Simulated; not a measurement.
# Magnetic order in a calculation of KFeS₂

KFeS₂, monoclinic, space group C2/c (No. 15). Collinear spins, r²SCAN+U. Red arrows stand for moments up, blue ones for moments down; the arrows' direction in space is only a way to draw them. Other atoms are drawn small. Thin lines mark a cell that repeats in the calculation.

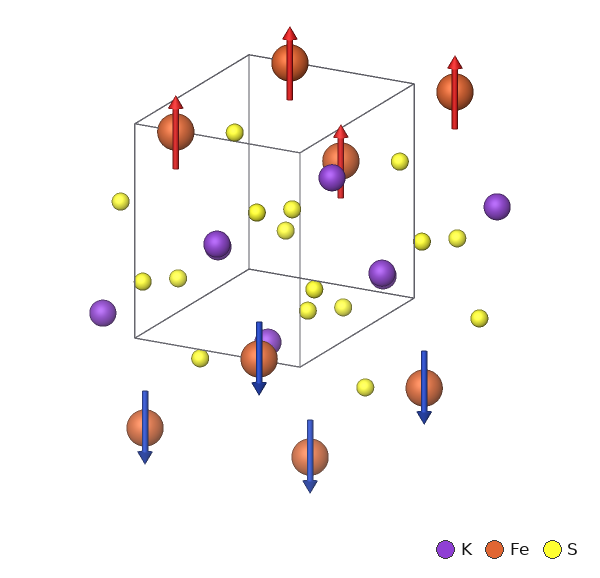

The Fe atoms carry 3.45 μB each, as the program attributes them to the atoms. Counted once each, as many moments point up as down, so the order is antiferromagnetic; the picture shows some atoms more than once. Seen from any one Fe atom, both Fe at 2.70 Å are antiparallel; both Fe at 5.39 Å are parallel; both Fe at 6.51 Å are antiparallel. Whether this order is the lowest in energy takes runs of other orders to tell.

Run time: 1.7 min on 4 threads of Arm Neoverse V2, shared host (SCF, r2SCAN+U, spin-polarised, KFeS2, 8 atoms, k-mesh 6×6×6, cutoff 500 eV).
